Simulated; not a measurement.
# AlPO4 (P3_121): the host for defect calculations, part 3 of 3

Aim: the runs on the perfect crystal AlPO4 (P3_121) that a defect calculation needs first.

Plane-wave PAW DFT, LDA; single point of the host's primitive cell on a dense mesh (the session's first sound run).

So far: Starting point; Primitive cell on a dense mesh; Self-consistent run; Defect free supercell relaxed from its symmetric sites.

## Step 5: Defect free supercell relaxed from displaced atoms

This step: plane-wave PAW DFT, LDA; relaxation of the defect-free supercell from random displacements, a test of the host's stability.

pristine.rattled/input.yaml reads:

```yaml
crystal:
  lattice:
    - [14.6565199487, 8.56e-08, 0.0]
    - [-9.89e-08, 16.9238914756, 0.0]
    - [0.0, 0.0, 10.8476366145]
  atoms:
    - { symbol: Al, position: [0.1538190875, 0.0, 0.3333333333] }
    - { symbol: Al, position: [0.3204857542, 0.25, 0.3333333333] }
    - { symbol: Al, position: [0.0897571229, 0.3653643156, 0.6666666667] }
    - { symbol: Al, position: [0.2564237896, 0.1153643156, 0.6666666667] }
    - { symbol: Al, position: [0.0897571229, 0.1346356844, 0.0] }
    - { symbol: Al, position: [0.2564237896, 0.3846356844, 0.0] }
    - { symbol: P, position: [0.153520982, 0.0, 0.8333333333] }
    - { symbol: P, position: [0.3201876487, 0.25, 0.8333333333] }
    - { symbol: P, position: [0.0899061757, 0.3651407365, 0.1666666667] }
    - { symbol: P, position: [0.2565728423, 0.1151407365, 0.1666666667] }
    - { symbol: P, position: [0.0899061757, 0.1348592635, 0.5] }
    - { symbol: P, position: [0.2565728423, 0.3848592635, 0.5] }
    - { symbol: O, position: [0.0202809073, 0.1027389202, 0.1197085146] }
    - { symbol: O, position: [0.186947574, 0.3527389202, 0.1197085146] }
    - { symbol: O, position: [0.0537872928, 0.2138412204, 0.4530418479] }
    - { symbol: O, position: [0.2204539594, 0.4638412204, 0.4530418479] }
    - { symbol: O, position: [0.0925984666, 0.4334198594, 0.7863751813] }
    - { symbol: O, position: [0.2592651332, 0.1834198594, 0.7863751813] }
    - { symbol: O, position: [0.0202809073, 0.3972610798, 0.5469581521] }
    - { symbol: O, position: [0.186947574, 0.1472610798, 0.5469581521] }
    - { symbol: O, position: [0.0537872928, 0.2861587796, 0.2136248187] }
    - { symbol: O, position: [0.2204539594, 0.0361587796, 0.2136248187] }
    - { symbol: O, position: [0.0925984666, 0.0665801406, 0.8802914854] }
    - { symbol: O, position: [0.2592651332, 0.3165801406, 0.8802914854] }
    - { symbol: O, position: [0.0881551833, 0.07526328, 0.3942738334] }
    - { symbol: O, position: [0.25482185, 0.32526328, 0.3942738334] }
    - { symbol: O, position: [0.047325795, 0.2784847475, 0.7276071667] }
    - { symbol: O, position: [0.2139924617, 0.0284847475, 0.7276071667] }
    - { symbol: O, position: [0.0311856883, 0.3962519725, 0.0609405] }
    - { symbol: O, position: [0.197852355, 0.1462519725, 0.0609405] }
[... 180 atom lines left out ...]
    - { symbol: O, position: [0.75482185, 0.92473672, 0.2723928333] }
    - { symbol: O, position: [0.9214885167, 0.67473672, 0.2723928333] }
    - { symbol: O, position: [0.7139924617, 0.7215152525, 0.9390595] }
    - { symbol: O, position: [0.8806591284, 0.9715152525, 0.9390595] }
    - { symbol: O, position: [0.697852355, 0.6037480275, 0.6057261666] }
    - { symbol: O, position: [0.8645190217, 0.8537480275, 0.6057261666] }
basis:
  ecutwfc: 420
  xc_grid: 2
hamiltonian:
  xc: lda
kpoints:
  mp_grid: { grid: [1, 1, 1] }
scf:
  occupations: { method: fermi_dirac, width: 0.01 }
  max_iter: 80
output:
  forces: true
relax:
  f_tol: 0.01
  max_steps: 120
  random_displacement: { amplitude: 0.08, seed: 57 }
checkpoint:
  write: "../pristine.rattled.run"
  compress: false
  write_wavefunctions: false
  write_every: 100000
```

Started as:

```
$ dft run input.yaml --threads 4 --pin off --max-ram 15073MiB --backend cpu --events-out ev --progress --plain --runs-dir out
```

Numbers of over 12 decimals in the logs are rounded to 6 here.

What it wrote:

```text
[...]
Crystal: 216 atoms, lattice volume = 2690.706 Å³
Basis set: ecut = 420 eV, 52641 PW (Γ), exchange–correlation on 200×240×150 points (8 copies of the dense FFT grid, shifted against one another)
Bands: 792, of which v1, the nominal top of the filled ones, is band 576 counted from 1 (575 counted from 0)
Symmetry: 1 space group operations
k-points: 1
[...]
SCF iter   1: F=—  HF=-124751.941437 eV  |F-HF|=—  |Δ(HF+E_count)|=         —  Δρ=1.34e-2  dr2=4.38e0  ethr=1.77e-3  ⟨swp⟩=6.0  Hψ=3828  notcnv=0  defer=205
[...]
SCF iter   8: F=-124750.607052 eV  HF=-124750.607052 eV  |F-HF|=5.00e-8  |Δ(HF+E_count)|=   3.73e-6  Δρ=6.49e-6  dr2=7.86e-7  ethr=2.17e-10  ⟨swp⟩=3.0  Hψ=2816  notcnv=0
SCF 1 converged in 8 iterations: F = -124750.607052 eV  dr2 = 7.86e-7
[...]
relax step   1: F+E_penalty+E_count = -124750.60705173 eV  Δ(F+E_penalty+E_count) = +0.000e0 eV  max|allowed force component| = 9.462e0 eV/Å  Δτ_max = 0.0000 Å  (8 SCF iters, dr2 threshold 2.50e-6 eV, accepted)
[... the SCF cycles and remarks between the steps are left out from here to the last step ...]
relax step   2: F+E_penalty+E_count = -124764.66113160 eV  Δ(F+E_penalty+E_count) = -1.405e1 eV  max|allowed force component| = 5.613e0 eV/Å  Δτ_max = 0.0701 Å  (7 SCF iters, dr2 threshold 1.00e-4 eV, accepted)
relax step   3: F+E_penalty+E_count = -124774.59250305 eV  Δ(F+E_penalty+E_count) = -9.931e0 eV  max|allowed force component| = 1.850e-1 eV/Å  Δτ_max = 0.1136 Å  (7 SCF iters, dr2 threshold 1.00e-4 eV, accepted)
relax step   4: F+E_penalty+E_count = -124774.63956897 eV  Δ(F+E_penalty+E_count) = -4.707e-2 eV  max|allowed force component| = 8.820e-3 eV/Å  Δτ_max = 0.0455 Å  (7 SCF iters, dr2 threshold 2.14e-6 eV, accepted)
[...]
SCF iter   3: F=-124774.639569 eV  HF=-124774.639569 eV  |F-HF|=2.46e-8  |Δ(HF+E_count)|=   2.88e-8  Δρ=1.37e-6  dr2=5.12e-8  ethr=8.68e-12  ⟨swp⟩=4.0  Hψ=1892  notcnv=0
SCF 5 converged in 3 iterations: F = -124774.639569 eV  dr2 = 5.12e-8
relax step   5: F+E_penalty+E_count = -124774.63956905 eV  Δ(F+E_penalty+E_count) = -8.059e-8 eV  max|allowed force component| = 8.818e-3 eV/Å  Δτ_max = 0.0000 Å  (3 SCF iters, accepted)
SCF converged after 3 iterations
Free energy (F): -124774.639569 eV
[...]
Internal energy: -124774.639569 eV  (E = F + TS)
E sigma→0 (E₀):  -124774.639569 eV
Fermi energy:    5.133467 eV
[...]
--- Forces (eV/Å), atoms counted from 1 ---
  atom   1  Al    -0.00342840     0.00332704    -0.00033869
  atom   2  Al    -0.00006667    -0.00489664    -0.00082972
  atom   3  Al    -0.00538751    -0.00503369    -0.00235006
  atom   4  Al    -0.00025528    -0.00467051    -0.00196035
  atom   5  Al    -0.00051877    -0.00554551    -0.00000543
  atom   6  Al     0.00380318    -0.00712025    -0.00390164
  atom   7  P      0.00172706    -0.00059616    -0.00211625
  atom   8  P      0.00033292    -0.00164689    -0.00157768
  atom   9  P     -0.00049906    -0.00680603     0.00028861
  atom  10  P     -0.00078102    -0.00326266     0.00106236
  atom  11  P     -0.00020053    -0.00077170     0.00548915
  atom  12  P      0.00142951    -0.00484100    -0.00079311
  atom  13  O      0.00373249    -0.00376580     0.00217246
  atom  14  O      0.00424507     0.00111059    -0.00148338
  atom  15  O      0.00048221     0.00425608    -0.00349934
  atom  16  O     -0.00170403     0.00167267     0.00010554
  atom  17  O      0.00114449     0.00346834     0.00017736
  atom  18  O     -0.00171851     0.00201498    -0.00216142
  atom  19  O      0.00346181     0.00350212     0.00331938
  atom  20  O      0.00139378     0.00294434    -0.00101952
  atom  21  O      0.00633215     0.00742631    -0.00679362
  atom  22  O      0.00037519     0.00158566     0.00438095
  atom  23  O     -0.00218492    -0.00065019     0.00078545
  atom  24  O     -0.00243370     0.00318544     0.00126420
  atom  25  O     -0.00107038    -0.00307286    -0.00053237
  atom  26  O     -0.00014435     0.00236843    -0.00180211
  atom  27  O      0.00246972     0.00598434    -0.00501373
  atom  28  O     -0.00078941    -0.00003671     0.00082517
  atom  29  O     -0.00180033     0.00396314     0.00186915
  atom  30  O      0.00140058     0.00219733     0.00112743
  atom  31  O      0.00130720     0.00881783     0.00677981
  atom  32  O      0.00057283     0.00441818     0.00470059
  atom  33  O      0.00161271     0.00224417     0.00329670
  atom  34  O      0.00179721     0.00576098     0.00025929
  atom  35  O     -0.00259153    -0.00015295    -0.00187595
  atom  36  O      0.00344470     0.00021392     0.00079551
  atom  37  Al    -0.00069979    -0.00870960    -0.00080530
  atom  38  Al    -0.00240345     0.00243724     0.00036151
  atom  39  Al    -0.00186244     0.00365983     0.00114083
  atom  40  Al     0.00159396     0.00092361    -0.00130124
[...]
atom 205  O      0.00262491     0.00044561     0.00097956
  atom 206  O      0.00019605    -0.00339522    -0.00177072
  atom 207  O     -0.00339832    -0.00606016    -0.00110022
  atom 208  O      0.00384454    -0.00230620    -0.00205336
  atom 209  O     -0.00556082    -0.00310758    -0.00209804
  atom 210  O      0.00241119    -0.00132487     0.00190960
  atom 211  O      0.00018099    -0.00132934    -0.00208639
  atom 212  O     -0.00011466     0.00120284     0.00233914
  atom 213  O      0.00152139    -0.00027251     0.00073943
  atom 214  O      0.00737836     0.00072407     0.00063667
  atom 215  O     -0.00405220    -0.00703630     0.00458491
  atom 216  O      0.00114807    -0.00000291    -0.00097712
  max |Σ_I F_I| component: 4.31e-5 eV/Å
--- Relaxed structure (5 steps of the walk, 5 accepted, 0 SCFs on fresh bases) ---
  F+E_penalty+E_count = -124774.63956905 eV   max|allowed force component| = 8.818e-3 eV/Å
  atoms:
    - { symbol: Al, position: [0.153791, -0.000112, 0.333412] }
    - { symbol: Al, position: [0.320306, 0.249775, 0.333563] }
    - { symbol: Al, position: [0.089635, 0.365190, 0.666706] }
    - { symbol: Al, position: [0.256525, 0.115349, 0.666986] }
    - { symbol: Al, position: [0.089854, 0.134652, 0.000136] }
    - { symbol: Al, position: [0.256087, 0.384441, 0.000338] }
    - { symbol: P, position: [0.153463, 3.565894577912703e-5, 0.833400] }
    - { symbol: P, position: [0.320235, 0.249947, 0.833808] }
    - { symbol: P, position: [0.089641, 0.364902, 0.166847] }
    - { symbol: P, position: [0.256611, 0.114871, 0.166801] }
    - { symbol: P, position: [0.089989, 0.134779, 0.500274] }
    - { symbol: P, position: [0.256416, 0.384622, 0.500068] }
    - { symbol: O, position: [0.020417, 0.102664, 0.119820] }
    - { symbol: O, position: [0.186682, 0.352364, 0.119981] }
    - { symbol: O, position: [0.053589, 0.213735, 0.453595] }
    - { symbol: O, position: [0.220357, 0.463597, 0.453032] }
    - { symbol: O, position: [0.092360, 0.433326, 0.786285] }
    - { symbol: O, position: [0.259521, 0.183179, 0.786994] }
    - { symbol: O, position: [0.020223, 0.396915, 0.546801] }
    - { symbol: O, position: [0.186964, 0.147333, 0.547391] }
    - { symbol: O, position: [0.053479, 0.286007, 0.214096] }
    - { symbol: O, position: [0.220438, 0.035842, 0.213530] }
    - { symbol: O, position: [0.092634, 0.066718, 0.880236] }
    - { symbol: O, position: [0.259126, 0.316458, 0.880525] }
    - { symbol: O, position: [0.088451, 0.075384, 0.394286] }
    - { symbol: O, position: [0.254489, 0.324941, 0.394460] }
    - { symbol: O, position: [0.047354, 0.278282, 0.727762] }
    - { symbol: O, position: [0.214028, 0.028415, 0.727697] }
    - { symbol: O, position: [0.031003, 0.395867, 0.060946] }
    - { symbol: O, position: [0.197948, 0.146117, 0.061114] }
    - { symbol: O, position: [0.087957, 0.424678, 0.272309] }
    - { symbol: O, position: [0.254854, 0.174335, 0.272705] }
    - { symbol: O, position: [0.047417, 0.221580, 0.939382] }
    - { symbol: O, position: [0.213520, 0.471238, 0.939378] }
    - { symbol: O, position: [0.031327, 0.103365, 0.605851] }
    - { symbol: O, position: [0.197759, 0.353628, 0.605928] }
    - { symbol: Al, position: [0.153764, 0.499844, 0.333340] }
    - { symbol: Al, position: [0.320376, 0.749902, 0.333538] }
    - { symbol: Al, position: [0.089775, 0.865259, 0.666998] }
    - { symbol: Al, position: [0.256429, 0.615211, 0.667036] }
    - { symbol: Al, position: [0.089591, 0.634391, 0.000147] }
    - { symbol: Al, position: [0.256207, 0.884689, 0.000327] }
    - { symbol: P, position: [0.153302, 0.499829, 0.833470] }
    - { symbol: P, position: [0.320071, 0.749973, 0.833655] }
    - { symbol: P, position: [0.089611, 0.865169, 0.166906] }
    - { symbol: P, position: [0.256539, 0.615014, 0.166742] }
    - { symbol: P, position: [0.089958, 0.634708, 0.500085] }
    - { symbol: P, position: [0.256460, 0.884752, 0.500293] }
    - { symbol: O, position: [0.020125, 0.602404, 0.119843] }
    - { symbol: O, position: [0.186666, 0.852868, 0.120000] }
    - { symbol: O, position: [0.054077, 0.713754, 0.453058] }
    - { symbol: O, position: [0.220201, 0.963671, 0.453281] }
    - { symbol: O, position: [0.092484, 0.933478, 0.786492] }
    - { symbol: O, position: [0.259215, 0.683378, 0.786604] }
    - { symbol: O, position: [0.020347, 0.896909, 0.547107] }
    - { symbol: O, position: [0.186970, 0.646963, 0.547208] }
    - { symbol: O, position: [0.053579, 0.786170, 0.213864] }
    - { symbol: O, position: [0.220574, 0.535999, 0.213812] }
    - { symbol: O, position: [0.092367, 0.566431, 0.880328] }
    - { symbol: O, position: [0.259099, 0.816429, 0.880938] }
    - { symbol: O, position: [0.088188, 0.575123, 0.394350] }
    - { symbol: O, position: [0.254693, 0.825093, 0.394674] }
    - { symbol: O, position: [0.047420, 0.778407, 0.728065] }
    - { symbol: O, position: [0.213994, 0.528329, 0.728007] }
[...]
- { symbol: Al, position: [0.487302, -6.197666559382645e-5, 0.333635] }
    - { symbol: Al, position: [0.653976, 0.249674, 0.333536] }
    - { symbol: Al, position: [0.423047, 0.365150, 0.666560] }
    - { symbol: Al, position: [0.589819, 0.115246, 0.666887] }
    - { symbol: Al, position: [0.423096, 0.134696, 0.000307] }
    - { symbol: Al, position: [0.589482, 0.384452, 0.000180] }
    - { symbol: P, position: [0.486520, 0.000167, 0.833489] }
    - { symbol: P, position: [0.653619, 0.249829, 0.833742] }
    - { symbol: P, position: [0.422952, 0.364953, 0.166818] }
    - { symbol: P, position: [0.590040, 0.114822, 0.166782] }
    - { symbol: P, position: [0.423360, 0.134924, 0.500272] }
    - { symbol: P, position: [0.589884, 0.384486, 0.500095] }
[...]
- { symbol: Al, position: [0.487061, 0.499727, 0.333579] }
    - { symbol: Al, position: [0.653294, 0.749974, 0.333263] }
    - { symbol: Al, position: [0.422850, 0.865499, 0.667044] }
    - { symbol: Al, position: [0.589743, 0.615622, 0.666892] }
    - { symbol: Al, position: [0.423106, 0.634502, -1.3448810385954528e-5] }
    - { symbol: Al, position: [0.589556, 0.884944, 0.000269] }
    - { symbol: P, position: [0.486860, 0.499993, 0.833236] }
    - { symbol: P, position: [0.653391, 0.750108, 0.833775] }
    - { symbol: P, position: [0.423038, 0.865265, 0.167007] }
    - { symbol: P, position: [0.589844, 0.614886, 0.166916] }
    - { symbol: P, position: [0.423163, 0.634684, 0.500227] }
    - { symbol: P, position: [0.589685, 0.884622, 0.500361] }
[...]
- { symbol: Al, position: [0.820719, -0.000172, 0.333505] }
    - { symbol: Al, position: [0.986941, 0.249766, 0.333785] }
    - { symbol: Al, position: [0.756358, 0.365242, 0.667000] }
    - { symbol: Al, position: [0.923301, 0.115017, 0.667001] }
    - { symbol: Al, position: [0.756547, 0.134512, 0.000122] }
    - { symbol: Al, position: [0.922938, 0.384471, -0.000167] }
    - { symbol: P, position: [0.820075, -0.000112, 0.833424] }
    - { symbol: P, position: [0.986918, 0.249821, 0.833522] }
    - { symbol: P, position: [0.756399, 0.364964, 0.166803] }
    - { symbol: P, position: [0.923373, 0.114893, 0.166830] }
    - { symbol: P, position: [0.756700, 0.134649, 0.500278] }
    - { symbol: P, position: [0.923078, 0.384669, 0.500142] }
[...]
- { symbol: Al, position: [0.820271, 0.499852, 0.333586] }
    - { symbol: Al, position: [0.987147, 0.749812, 0.333589] }
    - { symbol: Al, position: [0.756386, 0.865250, 0.666838] }
    - { symbol: Al, position: [0.922924, 0.615405, 0.666510] }
    - { symbol: Al, position: [0.756287, 0.634557, 0.000415] }
    - { symbol: Al, position: [0.922772, 0.884393, 0.000243] }
    - { symbol: P, position: [0.820037, 0.500001, 0.833404] }
    - { symbol: P, position: [0.986767, 0.749867, 0.833551] }
    - { symbol: P, position: [0.756177, 0.865248, 0.166759] }
    - { symbol: P, position: [0.923132, 0.614936, 0.166878] }
    - { symbol: P, position: [0.756529, 0.635010, 0.499875] }
    - { symbol: P, position: [0.923272, 0.884627, 0.500251] }
[...]
- { symbol: O, position: [0.754567, 0.575066, 0.394625] }
    - { symbol: O, position: [0.921375, 0.824986, 0.394607] }
    - { symbol: O, position: [0.714132, 0.778474, 0.728258] }
    - { symbol: O, position: [0.880193, 0.528633, 0.727460] }
    - { symbol: O, position: [0.697629, 0.896867, 0.061216] }
    - { symbol: O, position: [0.864420, 0.646188, 0.061225] }
    - { symbol: O, position: [0.754860, 0.924623, 0.272793] }
    - { symbol: O, position: [0.921555, 0.674506, 0.272641] }
    - { symbol: O, position: [0.713622, 0.721379, 0.939584] }
    - { symbol: O, position: [0.880140, 0.971237, 0.939436] }
    - { symbol: O, position: [0.697880, 0.604330, 0.605961] }
    - { symbol: O, position: [0.864528, 0.853664, 0.606064] }
```

Elapsed: 3.8 min, on 4 threads of Arm Neoverse V2, shared host; peak memory 4.5 GiB; 15 min of CPU time.

Relaxation path:

```csv
step,energy less that of the first step (eV),largest force component (eV/Å)
1,0.0000,9.4619
2,-14.0541,5.6127
3,-23.9855,0.1850
4,-24.0325,0.0088
5,-24.0325,0.0088
```

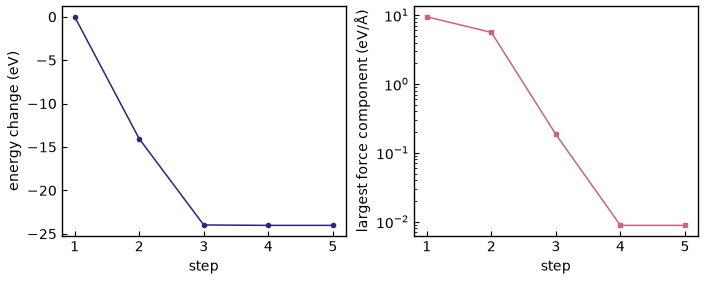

Energy and largest force along the relaxation.

The atoms that moved most (Å, from the sites as typed, ahead of the random displacement, the mean shift of all atoms taken out):

```csv
atom,dx,dy,dz,length
O201,-0.014,0.006,-0.006,0.016
O209,-0.002,0.012,0.001,0.013
O215,0.002,0.012,0.000,0.012
O134,-0.009,-0.004,0.004,0.011
O89,0.002,0.004,-0.009,0.010
O195,0.002,0.003,-0.009,0.009
O126,-0.004,0.008,-0.001,0.008
O104,0.006,-0.006,0.001,0.008
```

The relaxation ends 111 meV an atom lower than the displaced start, with a largest force component of 0.0088 eV/Å.

## Step 6: Results

- supercell relaxed in its symmetry less the displaced and relaxed one: -0.001 eV
- energy an atom at the zone centre alone less that on the dense mesh: 0.000 eV

In words: Step 5: The energy fell by 24.033 eV from the randomly displaced start; against the sites as typed, O201 ends farthest off, by 0.02 Å, once the mean shift is taken out. The displaced cell ends within 0.01 eV of the symmetric one relaxed in its symmetry, so no lower structure shows in this supercell. All at zero temperature.

[Logs are printed without paths, hosts, clocks, repeated set-up lines and the standing remarks that a program may print on its own settings, such as how far it seeks lower states.]

[Hosts, paths, dates, database ids (printed as entryN), source tags and the programs' standing remarks are cut or masked in the printed files.]

[Runs of the host that timed out are not shown.]

[For some hosts the program warned that the k-mesh of the response run may be too coarse for force constants and the static dielectric constant; such warnings are not always shown.]
